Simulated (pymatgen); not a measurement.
# SiC: X-ray and neutron lines compared

SiC, hexagonal, space group P6₃mc (No. 186); a = 3.079 Å and c = 20.146 Å. Both patterns were computed from this one structure by kinematic theory, for Mo Kα radiation (0.7107 Å) and neutrons of 1.594 Å (nuclear scattering alone). The axis d doesn’t depend on the wavelength, so lines of the same planes stand at the same place.

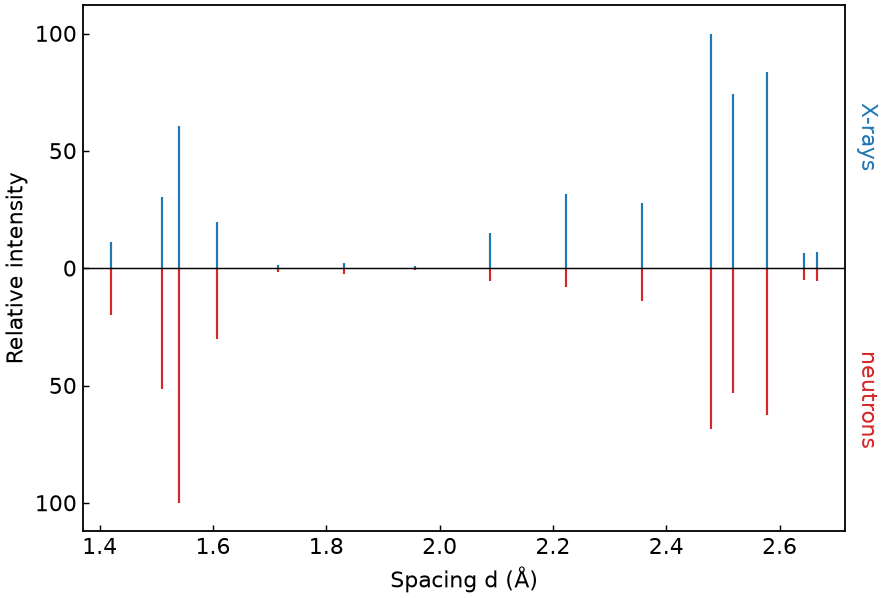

In the range that both cover, (103) (d = 2.478 Å) is the strongest line with X-rays and (110) (d = 1.540 Å) with neutrons. (110) goes from 61 % with X-rays to 100 % with neutrons. (103) goes from 100 % with X-rays to 69 % with neutrons. X-rays scatter from electrons, so Si with 14 of them outweighs C with 6, and the atoms' scattering falls off towards small d. Neutrons scatter from nuclei, without such a fall-off, and with scattering lengths that have nothing to do with the number of electrons: 4.1 fm for Si and 6.6 fm for C. The X-ray pattern was computed with B factors of 1.7 to 2.0 Å², the neutron pattern with B factors of 1.6 to 1.8 Å². Both patterns are scaled to their strongest line in the range shown; lines under about 0.5 % are missing.

Run times and hardware (pymatgen, SiC), all on 1 thread of Arm Neoverse N1, shared host:

| run | wall time |
| --- | --- |
| X-ray powder pattern | 2.3 s |
| neutron powder pattern | 2.2 s |
